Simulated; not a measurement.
# The band structure of Al₂O₃

Al₂O₃ (space group R3m, No. 160); a = 3.016 Å and c = 17.320 Å. The plot shows bands computed with r²SCAN (a plane-wave cutoff of 600 eV and 9 × 9 × 9 k-points). Dots are the computed points. Zero is the top of the valence band.

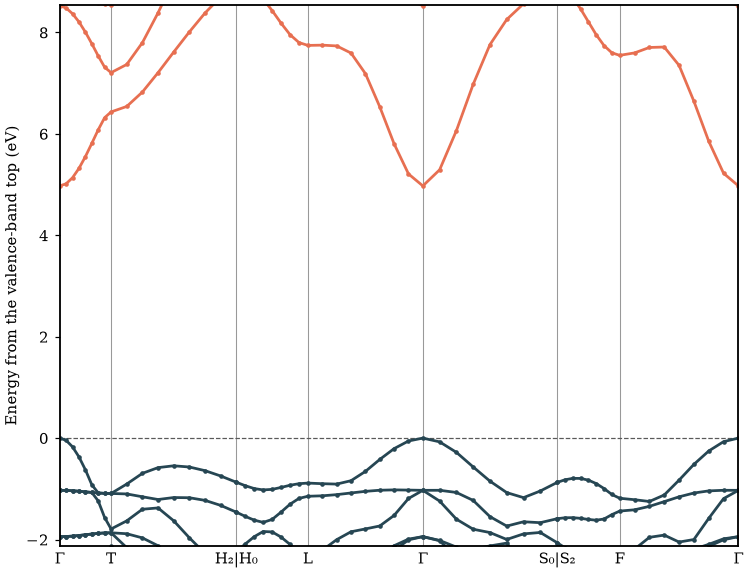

## Questions

1. Where on the path does the valence band peak?
2. Where is the bottom of the conduction band?
3. Is the gap on this path direct, and how large is it?

## Answers

1. At Γ.
2. At Γ.
3. Direct, 4.97 eV.

Al₂O₃ normally takes another structure (R3̄c).

Cost of the run (SCF, dense-mesh levels and bands, from a saved state, r2SCAN, Al2O3, 5 atoms, k-mesh 9×9×9, cutoff 600 eV, dense mesh 12×12×12): 11 s of wall time on 4 threads of Arm Neoverse V2, shared host. The earlier runs whose files it reads are not counted.
